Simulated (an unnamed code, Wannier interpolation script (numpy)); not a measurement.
# TiW: Hall response under strain, part 2 of 2

Aim: follow the Hall conductivities of TiW as the cell is strained.

unnamed code; PBE, plane waves, spinors with spin–orbit coupling; Wannier interpolation.

So far. Step 7 (Sums over the zone): The model follows the run's bands within 1.5 eV of the Fermi energy to 25 meV r.m.s. and 102 meV at worst, inside the 50 and 400 meV that were set as limits. Step 7 (Sums over the zone): On the meshes from coarse to fine the spin Hall component z:xy at 300 K reads -502, -538 and -524 (hbar/e) S/cm. The last step changes it by about 3 %, so at the Fermi energy the sum has settled for this model.

### Step 8. Self-consistent run, the unnamed code

Level of this step: PBE plane-wave DFT on spinors with spin-orbit coupling, PAW potentials (unnamed code).

The cell is changed (axial strain -0.040, counted from the unstrained cell), and the chain is run anew.

The cell differs from the one that the last finished run ended in (a 2.733 → 2.818 Å, b 2.733 → 2.818 Å, c 4.423 → 4.289 Å).

Input file input.yaml:

```yaml
crystal:
  lattice:
    - [1.62658899, -2.30112654, 0.0]
    - [1.62658899, 2.30112654, 0.0]
    - [0.0, 0.0, 4.28939213]
  atoms:
    - { symbol: Ti, position: [0.0, 0.0, 0.0] }
    - { symbol: W, position: [0.5, 0.5, 0.5] }
kpoints:
  mp_grid: { grid: [8, 8, 5] }
  band_path:
    path:
      - [0.0, 0.0, 0.0]
      - [-0.5, 0.5, 0.0]
      - [-0.3749150202, 0.6250849798, 0.0]
      - [0.3749150202, 0.3749150202, 0.0]
      - [0.0, 0.0, 0.0]
      - [0.0, 0.0, 0.5]
    npoints: 15
scf:
  occupations: { method: fermi_dirac, width: 0.05 }
  n_extra_bands: 28
  max_iter: 120
hamiltonian:
  xc: pbe
magnetization:
  noncollinear: true
  spin_orbit: true
output:
  write_bands: true
  eigenvalues: true
checkpoint:
  write: ck
```

Run with:

```sh
dft run input.yaml --threads 2 --pin off --max-ram 5120MiB --backend cpu --events-out ev --progress --plain --runs-dir out
```

Numbers of over 12 decimals in the logs are rounded to 6 here.

The log of the run:

```text
[...]
Crystal: 2 atoms, lattice volume = 32.110 Å³
Basis set: ecut = 420 eV, 625 PW (Γ)
Bands: 54, of which v1, the nominal top of the filled ones, is band 26 counted from 1 (25 counted from 0)
Symmetry: 8 space group operations + 8 with time reversal
[...]
k-points: 63 of 320
Projection manifold: j_resolved (fully-relativistic pseudo-atomic orbitals)
[...]
k-point 0: bands = [... 22 lower, 17.7756, 17.7756, 18.4378, 18.4378, 18.8891, 18.8891, 20.0800, 20.0800, ... 24 higher]
  k-point 1: bands = [... 22 lower, 18.1674, 18.1674, 18.4726, 18.4726, 18.6686, 18.6686, 19.0482, 19.0482, ... 24 higher]
  k-point 2: bands = [... 22 lower, 17.6421, 17.6421, 18.1937, 18.1937, 18.6954, 18.6954, 19.3638, 19.3638, ... 24 higher]
  k-point 62: bands = [... 22 lower, 16.9271, 16.9271, 17.5592, 17.5592, 19.4772, 19.4772, 19.7232, 19.7232, ... 24 higher]
[key lines of the parts left out:]
SCF converged after 9 iterations
Magnetization: |M| = 0.0000 μB,  M = (+0.0000, +0.0000, +0.0000) μB
Free energy (F): -12909.209230 eV
Fermi energy:    17.908627 eV
```

Elapsed: 30 s, on 2 threads of Arm Neoverse N1, shared host; peak memory 0.53 GiB; 60 s of CPU time.

This step gave:

```
Fermi energy : 17.91 eV
```

The run, held to time reversal, converged; its Fermi energy lies at 17.91 eV on this program's zero.

### Step 9. Overlaps and projections

The Wannier step is made anew for this run.

Trial orbitals: Ti 4s, Ti 4p, Ti 3d, W 6s, W 6p and W 5d (36 spinor functions). The windows are counted from the Fermi energy of the run before: outer to 39.1 eV above it, frozen to 3.0 eV.

input.yaml, the sections that differ from step 8:

```yaml
kpoints:
  mp_grid: { grid: [8, 8, 5] }
checkpoint:
  read: ck
output:
  wannier:
    kmesh: [5, 5, 3]
    projections:
      - { species: Ti, l: s, shell: 4 }
      - { species: Ti, l: p, shell: 4 }
      - { species: Ti, l: d, shell: 3 }
      - { species: W, l: s, shell: 6 }
      - { species: W, l: p, shell: 6 }
      - { species: W, l: d, shell: 5 }
    seedname: w
    disentanglement: { window: [10.22, 57.0], frozen_window: [10.22, 20.91] }
# crystal, scf, hamiltonian, magnetization: as in step 8
```

The log of the run:

```text
[...]
Crystal: 2 atoms, lattice volume = 32.110 Å³
Basis set: ecut = 420 eV, 625 PW (Γ)
Bands: 54, of which v1, the nominal top of the filled ones, is band 26 counted from 1 (25 counted from 0)
Symmetry: 8 space group operations + 8 with time reversal
[...]
k-points: 63 of 320
Projection manifold: j_resolved (fully-relativistic pseudo-atomic orbitals)
[...]
k-point 0: bands = [... 22 lower, 17.7756, 17.7756, 18.4378, 18.4378, 18.8892, 18.8892, 20.0800, 20.0800, ... 24 higher]
  k-point 1: bands = [... 22 lower, 18.1675, 18.1675, 18.4726, 18.4726, 18.6686, 18.6686, 19.0482, 19.0482, ... 24 higher]
  k-point 2: bands = [... 22 lower, 17.6421, 17.6421, 18.1938, 18.1938, 18.6954, 18.6954, 19.3638, 19.3638, ... 24 higher]
  k-point 62: bands = [... 22 lower, 16.9271, 16.9271, 17.5592, 17.5592, 19.4772, 19.4772, 19.7232, 19.7232, ... 24 higher]
[key lines of the parts left out:]
SCF converged after 2 iterations
Magnetization: |M| = 0.0000 μB,  M = (+0.0000, +0.0000, +0.0000) μB
Free energy (F): -12909.209230 eV
Fermi energy:    17.908662 eV
```

Elapsed: 40 s, on 2 threads; peak memory 0.56 GiB.

The run wrote the overlaps, projections and energies for the next step.

### Step 10. Sums over the zone

The script again builds its own model from the overlaps and sums it.

Input file berry.in:

```
seed = w
model = projections
fermi_energy = 17.90863
temperature = 300
threads = 2
electrons = 10
meshes = 15 15 9  30 30 18  50 50 30
reduce_mesh = true
outer_window = 10.22 56.48
frozen_window = 10.22 20.91
subspace_iterations = 15
spread_steps = 150
start = atomic
broadening = 0.1
bands_file = bands.tsv
path = 0 0 0  -0.5 0.5 0  -0.37491502 0.62508498 0  0.37491502 0.37491502 0  0 0 0  0 0 0.5
check_window = 1.5
```

Run with:

```sh
python berry.py berry.in
```

The log of the run:

```text
Wannier interpolation of Berry-phase quantities

 bands 84, functions 36, k-points 75 (5 5 3), neighbours 8
 states in the outer window: 62 to 66; frozen: 10 to 20
 subspace: Omega_I = 31.5101 A^2 after 15 iterations; least singular value of the projections 4.98e-02; spread descent 150 steps; share on the trial orbitals 0.9868
 total spread 38.6846 A^2
   n      centre (A)                     spread (A^2)
   1   -0.0002   -0.5491    0.2630     1.0943
   2    0.0000    0.5626   -0.2953     1.1153
   3    0.0014   -0.4592   -0.5337     1.1484
   4   -0.0016    0.4637    0.5467     1.1536
   5    0.7816   -0.0060    0.0135     1.1375
   6   -0.7798    0.0051   -0.0143     1.1372
[...]
sums are averaged over 16 operations of the point group (8 with time reversal)
 Fermi level of the model for 10 electrons at 300 K: 17.9264 eV (+18 meV from the typed one)

 bands on the path within 1.5 eV of the Fermi level: miss against the run's own, r.m.s. 20.6 meV, largest 83 meV (756 levels)
 model ready after 42 s

 anomalous Hall conductivity at the Fermi level (S/cm)
   mesh            T = 0: yz          zx          xy    |  T: yz          zx          xy       seconds   points summed
   15   15    9          0.0         0.0         0.0  |         0.0         0.0         0.0       6.6      2025
   30   30   18          0.0         0.0         0.0  |         0.0         0.0         0.0      11.7      3900
   50   50   30          0.0         0.0         0.0  |         0.0         0.0         0.0      39.5     13950
 mesh 15 15 9: spin Hall z:xy x:yz y:zx    -455.5     106.5    -366.2; orbital    4301.8    4907.6    3526.8; Nernst   0.000   0.000   0.000
 mesh 30 30 18: spin Hall z:xy x:yz y:zx    -429.0     110.0    -342.2; orbital    4171.7    4975.3    3536.9; Nernst   0.000   0.000   0.000
 mesh 50 50 30: spin Hall z:xy x:yz y:zx    -439.7     117.4    -342.0; orbital    4206.7    4951.3    3523.4; Nernst   0.000   0.000   0.000
 largest part removed by the averaging on the shifted mesh 15 15 9 (noise of model and mesh): ahc 8, shc 29, ohc 244

 at the Fermi level, T = 300 K: states below 9.998, density of states 2.520 /eV a cell
[...]
plasma energies xx yy zz (eV):    6.040    6.122    6.488
[...]
spin Hall conductivity ((hbar/e) S/cm); rows current, columns field
   x         0.0        0.0        0.0
             0.0        0.0      117.4
             0.0      -84.0        0.0
   y         0.0        0.0      388.3
             0.0        0.0        0.0
          -342.0        0.0        0.0
   z         0.0     -439.7        0.0
           449.0        0.0        0.0
             0.0        0.0        0.0
 orbital (atom-centred) Hall conductivity ((hbar/e) S/cm); rows current, columns field
   x         0.0        0.0        0.0
             0.0        0.0     4951.3
             0.0    -3544.6        0.0
   y         0.0        0.0    -2938.1
             0.0        0.0        0.0
          3523.4        0.0        0.0
   z         0.0     4206.7        0.0
         -4165.7        0.0        0.0
             0.0        0.0        0.0
[...]
done after 100 s
```

Run time: 1.7 min. Hardware: 2 threads; peak memory 0.43 GiB.

The model follows the run's bands within 1.5 eV of the Fermi energy to 21 meV r.m.s. and 83 meV at worst, inside the 50 and 400 meV that were set as limits.

On the meshes from coarse to fine the spin Hall component z:xy at 300 K reads -456, -429 and -440 (hbar/e) S/cm. The last step changes it by about 2 %, so at the Fermi energy the sum has settled for this model.

### Step 11. Trends

```tsv
run	spin Hall conductivity ((hbar/e) S/cm)	miss along the path near the Fermi energy, r.m.s. (eV)	core-minutes
unstrained	-535	0.0202	7.0
volume strain -0.030	-524	0.0254	7.4
axial strain -0.040	-440	0.0206	5.7
```

The runs together, line x:yz. Spin Hall conductivity, x:yz against shift of the Fermi energy, zero at the neutral filling; values in (hbar/e) S/cm:

```tsv
shift of the Fermi energy (eV)	unstrained	volume strain -0.030	axial strain -0.040
-1.4	384	479	478
-1.2	215	218	14.2
-1.0	-86.6	-57.2	-238
-0.8	-299	-352	-464
-0.6	-905	-947	-795
-0.4	-309	-251	-316
-0.2	-69.2	-12	-4.7
0.0	-28.6	29.1	117
0.2	-161	-130	-82.4
0.4	-258	-274	-230
0.6	-502	-506	-328
0.8	-505	-524	-669
1.0	-442	-474	-460
1.2	-426	-450	-531
1.4	-377	-430	-485
```

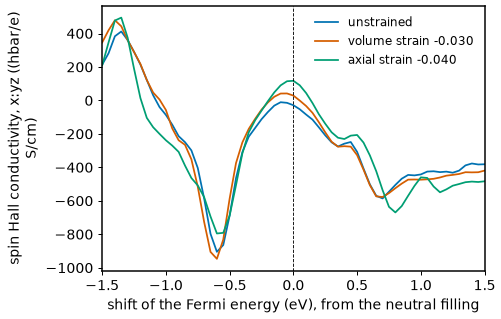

Spin Hall conductivity, x:yz, plotted against shift of the Fermi energy.

The three components z:xy, x:yz and y:zx, in (ħ/e) S/cm:

```tsv
run	z:xy	x:yz	y:zx
unstrained	-535	-29	-335
volume strain -0.030	-524	29	-339
axial strain -0.040	-440	117	-342
```

### Step 12. What came out

- spin Hall conductivity z:xy, unstrained: -535 (hbar/e) S/cm
- spin Hall conductivity z:xy, volume strain -0.030: -524 (hbar/e) S/cm
- spin Hall conductivity z:xy, axial strain -0.040: -440 (hbar/e) S/cm

The component that moves most, x:yz, spans -29 to 117 (ħ/e) S/cm over the 3 runs whose values stand, and z:xy spans -535 to -440. Atoms moved with the cell and were not relaxed. Some of the Wannier steps also ran the program's own minimisation, which adds to their cost and isn't used in the sums. Axial strain changes the main axis by the stated share at fixed volume. Only the intrinsic part is computed; wherever there are carriers, scattering adds side-jump and skew parts of either sign. The cell comes from a database of computed structures and need not be a phase that has been made.

[Logs and program files are shortened in this print: banners, set-up blocks, solver, clock and traceback lines can be left out without a mark of their own.]

[Logs are printed without paths, hosts, clocks, repeated set-up lines and the standing remarks that a program may print on its own settings, such as how far it seeks lower states.]

[Hosts, paths, dates, database ids (printed as entryN), source tags and the programs' standing remarks are cut or masked in the printed files.]

[Where a cell is said to come from a database of computed structures, the database is the Materials Project.]

[Lattice constants of own cells that a recipe calls measured were typed without a cited source.]
